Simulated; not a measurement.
**Molecular dynamics, with input and output: C3H7B (part 1 of 2)**

- system: C3H7B
- method: UKS BLYP-d3bj/def2-SVP

The geometry comes from this level: PBE0-D4/def2-TZVP. Figures and captions count atoms from 1; the log counts them from 0 in places.

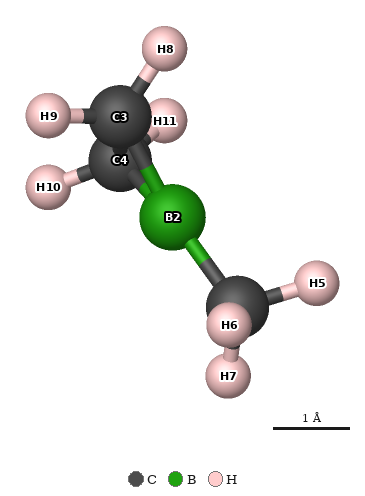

**Figure 1.** The input geometry (ball-and-stick view, seen at an oblique angle; atoms are numbered from 1 in the order of the input). Bond lengths as drawn: B–C 1.53 to 1.54 Å, C–C 1.55 Å and C–H 1.09 to 1.10 Å.

## The input
```yaml
crystal:
  periodic: [false, false, false]
  atoms:
    - {symbol: C, position_ang: [-0.775180, 1.437376, -0.502886]}
    - {symbol: B, position_ang: [-0.042428, 0.166084, -0.032383]}
    - {symbol: C, position_ang: [0.170679, -0.916373, 1.023391]}
    - {symbol: C, position_ang: [0.924091, -0.979621, -0.324052]}
    - {symbol: H, position_ang: [-1.686954, 1.082437, -1.006692]}
    - {symbol: H, position_ang: [-1.107929, 2.086162, 0.309896]}
    - {symbol: H, position_ang: [-0.223887, 2.018176, -1.245274]}
    - {symbol: H, position_ang: [-0.594220, -1.667259, 1.203508]}
    - {symbol: H, position_ang: [0.756988, -0.704324, 1.913779]}
    - {symbol: H, position_ang: [1.997272, -0.808075, -0.303808]}
    - {symbol: H, position_ang: [0.646866, -1.771584, -1.014878]}
basis:
  gaussian: {orbitals: def2-SVP}
magnetization: {spin_polarized: true, initial_magnetization: 0}
hamiltonian: {xc: {name: BLYP}, dispersion: d3bj}
md: {timestep: 1 fs, n_steps: 20, ensemble: nve, temperature: 1000, initial_velocities: maxwell_boltzmann, seed: 652}
```

Launched with:
```bash
dft run in.yaml --threads 2 --pin off --events-out ev --progress --plain --max-ram 4352MiB
```

## The program's output
```
Functional definition: BLYP
  name "BLYP"
  cite "Becke, Phys. Rev. A 38, 3098 (1988) doi:10.1103/PhysRevA.38.3098"
  cite "Lee, Yang & Parr, Phys. Rev. B 37, 785 (1988) doi:10.1103/PhysRevB.37.785"
  parameter beta = 0.0042
  parameter a = 0.04918
  parameter b = 0.132
  parameter c = 0.2533
  parameter d = 0.349
  exchange = b88_x(beta = beta)
  correlation = lyp_c(a = a, b = b, c = c, d = d)
1034 factors; their error is unknown
mean field evaluation 1: about -3879.6784 eV, gradient 5.5e1 eV
mean field evaluation 2: about -3860.2217 eV, gradient 7.8e1 eV
mean field evaluation 4: about -3894.7929 eV, gradient 5.4e0 eV
mean field evaluation 8: about -3894.9346 eV, gradient 4.3e-2 eV
mean field evaluation 16: about -3894.8908 eV, gradient 4.9e-5 eV
mean field -3894.89080073 eV, -143.1345968751 hartree, gradient 4.9e-5 eV, S^2 0.000000; 0 other end points of the search recorded, 0 dependent functions left out
the calculation of the forces begins
reference -3894.89109084 eV, -143.1346075363 hartree; 15, 15 occupied and 76, 76 virtual orbitals, 1034 factors
md step     0: t =     0.00 fs  T =  1000.0 K  F+E_penalty+E_count = -3895.24805178 eV  E_kin = 1.163340 eV  conserved = -3894.08471179 eV  (29 SCF iters)
these checks for a lower state are left out or cut short: starts, cluster_reference, orbital_swaps, neighbouring_geometries, increment
1034 factors; their error is unknown
mean field -3894.79977094 eV, -143.1312515920 hartree, gradient 1.3e-5 eV, S^2 0.000000; 0 other end points of the search recorded, 0 dependent functions left out
[... from here on the field's lines of each further geometry are left out, up to the last ...]
md step     1: t =     1.00 fs  T =   929.6 K  F+E_penalty+E_count = -3895.15695648 eV  E_kin = 1.081389 eV  conserved = -3894.07556795 eV  (31 SCF iters, 3 dispersion substeps)
md step     2: t =     2.00 fs  T =   798.0 K  F+E_penalty+E_count = -3894.99496705 eV  E_kin = 0.928363 eV  conserved = -3894.06660365 eV  (31 SCF iters, 3 dispersion substeps)
md step     3: t =     3.00 fs  T =   706.6 K  F+E_penalty+E_count = -3894.88974930 eV  E_kin = 0.822073 eV  conserved = -3894.06767656 eV  (30 SCF iters, 3 dispersion substeps)
md step     4: t =     4.00 fs  T =   657.9 K  F+E_penalty+E_count = -3894.83616419 eV  E_kin = 0.765310 eV  conserved = -3894.07085457 eV  (31 SCF iters, 3 dispersion substeps)
md step     5: t =     5.00 fs  T =   616.0 K  F+E_penalty+E_count = -3894.78816644 eV  E_kin = 0.716629 eV  conserved = -3894.07153721 eV  (31 SCF iters, 3 dispersion substeps)
md step     6: t =     6.00 fs  T =   563.6 K  F+E_penalty+E_count = -3894.72866170 eV  E_kin = 0.655701 eV  conserved = -3894.07296120 eV  (31 SCF iters, 3 dispersion substeps)
md step     7: t =     7.00 fs  T =   485.2 K  F+E_penalty+E_count = -3894.63856200 eV  E_kin = 0.564453 eV  conserved = -3894.07410925 eV  (31 SCF iters, 3 dispersion substeps)
md step     8: t =     8.00 fs  T =   388.5 K  F+E_penalty+E_count = -3894.51927190 eV  E_kin = 0.451907 eV  conserved = -3894.06736474 eV  (31 SCF iters, 3 dispersion substeps)
md step     9: t =     9.00 fs  T =   359.6 K  F+E_penalty+E_count = -3894.47921018 eV  E_kin = 0.418382 eV  conserved = -3894.06082806 eV  (31 SCF iters, 3 dispersion substeps)
md step    10: t =    10.00 fs  T =   451.9 K  F+E_penalty+E_count = -3894.59836779 eV  E_kin = 0.525746 eV  conserved = -3894.07262223 eV  (31 SCF iters, 3 dispersion substeps)
md step    11: t =    11.00 fs  T =   547.0 K  F+E_penalty+E_count = -3894.71773889 eV  E_kin = 0.636402 eV  conserved = -3894.08133715 eV  (31 SCF iters, 3 dispersion substeps)
md step    12: t =    12.00 fs  T =   547.1 K  F+E_penalty+E_count = -3894.70947283 eV  E_kin = 0.636429 eV  conserved = -3894.07304378 eV  (31 SCF iters, 3 dispersion substeps)
md step    13: t =    13.00 fs  T =   523.3 K  F+E_penalty+E_count = -3894.67430729 eV  E_kin = 0.608806 eV  conserved = -3894.06550146 eV  (30 SCF iters, 3 dispersion substeps)
md step    14: t =    14.00 fs  T =   557.7 K  F+E_penalty+E_count = -3894.71730871 eV  E_kin = 0.648748 eV  conserved = -3894.06856059 eV  (31 SCF iters, 3 dispersion substeps)
md step    15: t =    15.00 fs  T =   627.9 K  F+E_penalty+E_count = -3894.80321700 eV  E_kin = 0.730434 eV  conserved = -3894.07278346 eV  (31 SCF iters, 3 dispersion substeps)
md step    16: t =    16.00 fs  T =   683.2 K  F+E_penalty+E_count = -3894.86868597 eV  E_kin = 0.794762 eV  conserved = -3894.07392352 eV  (31 SCF iters, 3 dispersion substeps)
md step    17: t =    17.00 fs  T =   700.1 K  F+E_penalty+E_count = -3894.89002229 eV  E_kin = 0.814400 eV  conserved = -3894.07562244 eV  (31 SCF iters, 3 dispersion substeps)
md step    18: t =    18.00 fs  T =   660.4 K  F+E_penalty+E_count = -3894.84519639 eV  E_kin = 0.768271 eV  conserved = -3894.07692588 eV  (31 SCF iters, 3 dispersion substeps)
md step    19: t =    19.00 fs  T =   571.1 K  F+E_penalty+E_count = -3894.73443139 eV  E_kin = 0.664351 eV  conserved = -3894.07008047 eV  (31 SCF iters, 3 dispersion substeps)
the calculation of the forces begins
reference -3894.31122016 eV, -143.1132976821 hartree; 15, 15 occupied and 76, 76 virtual orbitals, 1034 factors
1034 factors; their error is unknown
mean field evaluation 192: about -3894.3109 eV, gradient 4.5e-3 eV
mean field -3894.31092101 eV, -143.1132866882 hartree, gradient 1.9e-5 eV, S^2 0.000000; 1 other end points of the search recorded, 0 dependent functions left out
the calculation of the forces begins
reference -3894.31122016 eV, -143.1132976821 hartree; 15, 15 occupied and 76, 76 virtual orbitals, 1034 factors
md step    20: t =    20.00 fs  T =   521.1 K  F+E_penalty+E_count = -3894.66895914 eV  E_kin = 0.606234 eV  conserved = -3894.06272487 eV  (31 SCF iters, 3 dispersion substeps)
```

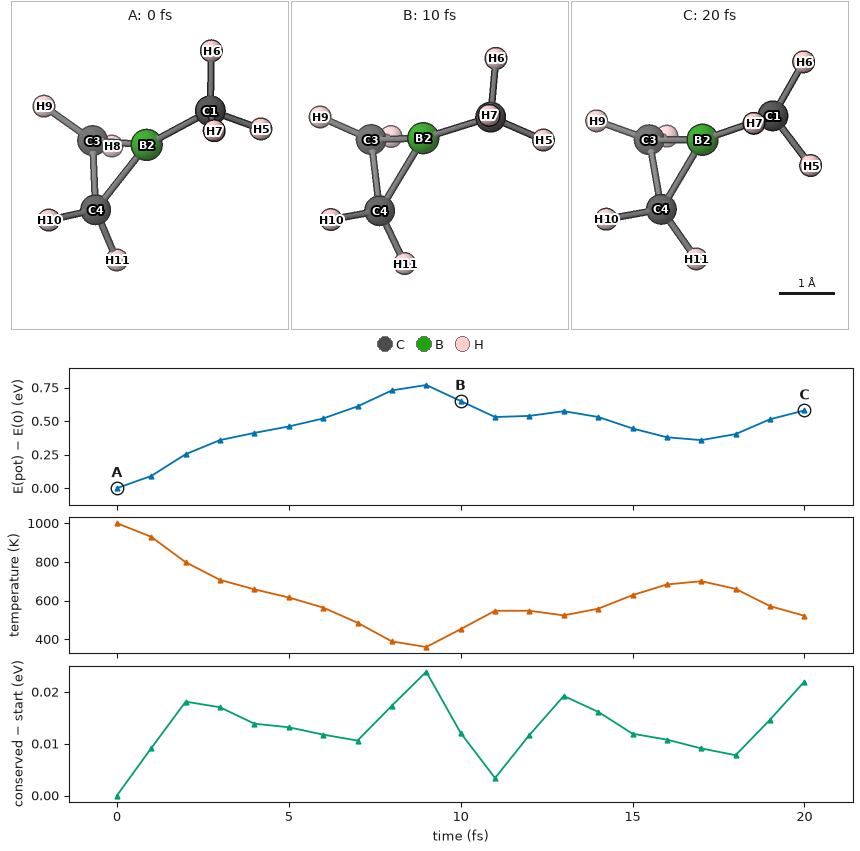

**Figure 2.** Frames of the molecular dynamics (ball-and-stick, seen at a tilt) above the curves, on which the letters mark them. The trajectory kept here has 21 frames over 20 fs. The temperature starts at 1000 K, ranges from 360 to 1000 K and averages 581 K over the second half. The potential energy ends 0.579 eV above its first value. The conserved quantity stays within 0.024 eV. After an unweighted best fit of the last frame on the first, the root-mean-square displacement is 0.36 Å, and H5 has moved furthest (0.59 Å).

```
Total energy: -3894.66925830 eV, -143.1264553409 hartree
Atom 0 at    -0.795125     1.393948    -0.562115 Å, force     0.901101     0.692850    -0.890061 eV/Å
Atom 1 at     0.005309     0.214698     0.084628 Å, force    -0.969515     0.499858     1.210825 eV/Å
Atom 2 at     0.206593    -0.973598     1.120040 Å, force    -1.469198     1.694960    -3.913198 eV/Å
Atom 3 at     0.840918    -0.911210    -0.407240 Å, force     1.073612    -1.048460     0.407116 eV/Å
Atom 4 at    -1.173768     0.971593    -1.546590 Å, force    -0.192751     0.283200     0.627657 eV/Å
Atom 5 at    -1.581612     2.022897    -0.025083 Å, force     0.791321    -0.675126    -0.449780 eV/Å
Atom 6 at     0.070146     2.059687    -0.998567 Å, force    -1.208955    -0.464811     0.760688 eV/Å
Atom 7 at    -0.569967    -1.607418     1.467728 Å, force    -1.497945    -0.942668    -0.010207 eV/Å
Atom 8 at     0.937017    -0.983489     1.826671 Å, force     2.909629     0.213854     2.217883 eV/Å
Atom 9 at     1.956163    -0.917759    -0.272399 Å, force    -0.653999    -0.090781    -0.449393 eV/Å
Atom 10 at     0.439005    -1.447139    -1.304726 Å, force     0.316702    -0.162875     0.488469 eV/Å
Dipole moment:     0.024877     0.053108    -0.093966 e Å
```

## Trajectory as extended XYZ (Å, eV, eV/Å), 21 frames, from step=0 to step=20
```
11
Properties=species:S:1:pos:R:3:forces:R:3 step=0 time_fs=0.0 energy=-3895.24805 temperature=1000.0
C    -0.7752    1.4374   -0.5029    0.2148  -0.1972   0.1319
B    -0.0424    0.1661   -0.0324   -0.1703   0.3303  -0.1099
C     0.1707   -0.9164    1.0234   -0.0384   0.0016   0.0468
C     0.9241   -0.9796   -0.3241    0.0240  -0.0015  -0.0547
H    -1.6870    1.0824   -1.0067   -0.4388  -0.1715  -0.2424
H    -1.1079    2.0862    0.3099   -0.1914   0.3433   0.4140
H    -0.2239    2.0182   -1.2453    0.2700   0.3080  -0.3985
H    -0.5942   -1.6673    1.2035   -0.4317  -0.4018   0.1334
H     0.7570   -0.7043    1.9138    0.2948   0.1207   0.5141
H     1.9973   -0.8081   -0.3038    0.5964   0.0956  -0.0272
H     0.6469   -1.7716   -1.0149   -0.1294  -0.4277  -0.4075
11
Properties=species:S:1:pos:R:3:forces:R:3 step=1 time_fs=1.0 energy=-3895.15696 temperature=929.6
C    -0.7675    1.4308   -0.5178   -0.4865  -0.7851   1.0139
B    -0.0431    0.1678   -0.0113   -0.0962   0.4531  -0.6757
C     0.1675   -0.9174    1.0244    0.4696  -0.3776   1.4690
C     0.9207   -0.9746   -0.3327   -0.5758   0.0912   0.2630
H    -1.6858    1.0906   -1.0210   -0.3501  -0.2169  -0.2906
H    -1.1168    2.0403    0.3099   -0.3138   0.5582   0.6061
H    -0.2376    2.0468   -1.2022    0.8874   0.7857  -1.1501
H    -0.6255   -1.6738    1.2228    0.2529   0.1758   0.0334
H     0.8172   -0.6979    1.9369   -0.7167  -0.2441  -0.7293
H     1.9769   -0.8044   -0.3181    1.2201   0.1941   0.0731
H     0.6548   -1.7530   -1.0296   -0.2911  -0.6344  -0.6129
11
Properties=species:S:1:pos:R:3:forces:R:3 step=2 time_fs=2.0 energy=-3894.99497 temperature=798.0
C    -0.7602    1.4235   -0.5318   -1.0516  -0.9118   1.5566
B    -0.0439    0.1698    0.0092   -0.0004   0.5480  -1.2156
C     0.1646   -0.9187    1.0266    0.7747  -0.7454   2.2993
C     0.9168   -0.9695   -0.3411   -0.8303   0.0329   0.4111
H    -1.6881    1.0966   -1.0380   -0.1332  -0.2026  -0.2695
H    -1.1287    1.9997    0.3158   -0.3361   0.5884   0.5354
H    -0.2428    2.0830   -1.1701    1.1281   0.9369  -1.3818
H    -0.6543   -1.6787    1.2424    0.7992   0.6028  -0.0631
H     0.8705   -0.6937    1.9530   -1.4005  -0.4636  -1.4202
H     1.9681   -0.7989   -0.3316    1.4090   0.2160   0.1525
H     0.6600   -1.7405   -1.0502   -0.3590  -0.6016  -0.6048
11
Properties=species:S:1:pos:R:3:forces:R:3 step=3 time_fs=3.0 energy=-3894.88975 temperature=706.6
C    -0.7538    1.4156   -0.5446   -1.2877  -0.3361   1.6566
B    -0.0447    0.1724    0.0285    0.1172   0.5836  -1.6903
C     0.1624   -0.9207    1.0306    0.9662  -0.9779   2.6108
C     0.9123   -0.9644   -0.3493   -0.6191  -0.1447   0.3707
H    -1.6916    1.1007   -1.0576    0.1439  -0.1555  -0.2058
H    -1.1438    1.9648    0.3268   -0.2547   0.4911   0.2250
H    -0.2372    2.1282   -1.1512    0.8663   0.4959  -1.0042
H    -0.6755   -1.6778    1.2614    1.1154   0.8106  -0.1262
H     0.9105   -0.6940    1.9555   -1.7612  -0.5666  -1.6682
H     1.9729   -0.7914   -0.3437    1.0469   0.1392   0.2081
H     0.6618   -1.7337   -1.0765   -0.3333  -0.3396  -0.3766
11
Properties=species:S:1:pos:R:3:forces:R:3 step=4 time_fs=4.0 energy=-3894.83616 temperature=657.9
C    -0.7483    1.4074   -0.5561   -1.3049   0.6562   1.5584
B    -0.0454    0.1755    0.0464    0.2528   0.5406  -2.0737
C     0.1610   -0.9234    1.0368    1.1027  -1.0176   2.5008
C     0.9073   -0.9593   -0.3571   -0.1077  -0.3566   0.2220
H    -1.6937    1.1034   -1.0792    0.4054  -0.1048  -0.1320
H    -1.1613    1.9346    0.3399   -0.1149   0.3625  -0.1968
H    -0.2234    2.1781   -1.1420    0.3410  -0.3244  -0.3659
H    -0.6861   -1.6692    1.2792    1.1824   0.7979  -0.1415
H     0.9336   -0.6998    1.9421   -1.8429  -0.5860  -1.5910
H     1.9876   -0.7825   -0.3538    0.3403  -0.0018   0.2446
H     0.6603   -1.7303   -1.1065   -0.2541   0.0339  -0.0250
11
Properties=species:S:1:pos:R:3:forces:R:3 step=5 time_fs=5.0 energy=-3894.78817 temperature=616.0
C    -0.7440    1.3996   -0.5664   -1.2761   1.5975   1.5076
B    -0.0459    0.1790    0.0625    0.3982   0.4170  -2.3543
C     0.1604   -0.9269    1.0449    1.1644  -0.8548   1.9732
C     0.9021   -0.9546   -0.3647    0.4232  -0.5221   0.0810
H    -1.6920    1.1050   -1.1021    0.5935  -0.0719  -0.0761
H    -1.1799    1.9079    0.3511    0.0240   0.2742  -0.5887
H    -0.2062    2.2249   -1.1362   -0.1471  -1.1186   0.1742
H    -0.6853   -1.6529    1.2957    0.9955   0.5754  -0.1006
H     0.9390   -0.7111    1.9134   -1.6222  -0.5275  -1.2061
H     2.0056   -0.7736   -0.3616   -0.3852  -0.1498   0.2673
H     0.6564   -1.7264   -1.1367   -0.1683   0.3806   0.3225
11
Properties=species:S:1:pos:R:3:forces:R:3 step=6 time_fs=6.0 energy=-3894.72866 temperature=563.6
C    -0.7406    1.3932   -0.5754   -1.2499   2.2320   1.5632
B    -0.0460    0.1830    0.0764    0.5420   0.2270  -2.5318
C     0.1608   -0.9311    1.0546    1.0424  -0.5252   0.9470
C     0.8974   -0.9503   -0.3723    0.7845  -0.5936   0.0353
H    -1.6846    1.1059   -1.1257    0.6758  -0.0685  -0.0591
H    -1.1983    1.8838    0.3567    0.1180   0.2532  -0.8593
H    -0.1905    2.2610   -1.1288   -0.4635  -1.6579   0.4901
H    -0.6749   -1.6311    1.3112    0.5564   0.1603   0.0007
H     0.9289   -0.7275    1.8732   -0.9884  -0.3710  -0.4376
H     2.0200   -0.7662   -0.3668   -0.9104  -0.2645   0.2796
H     0.6510   -1.7190   -1.1638   -0.1067   0.6082   0.5718
```

The run behind this (11 atoms in its input) took 34 s of wall time on 2 threads of AMD EPYC 7B13. The host was shared, and the program was a development build.
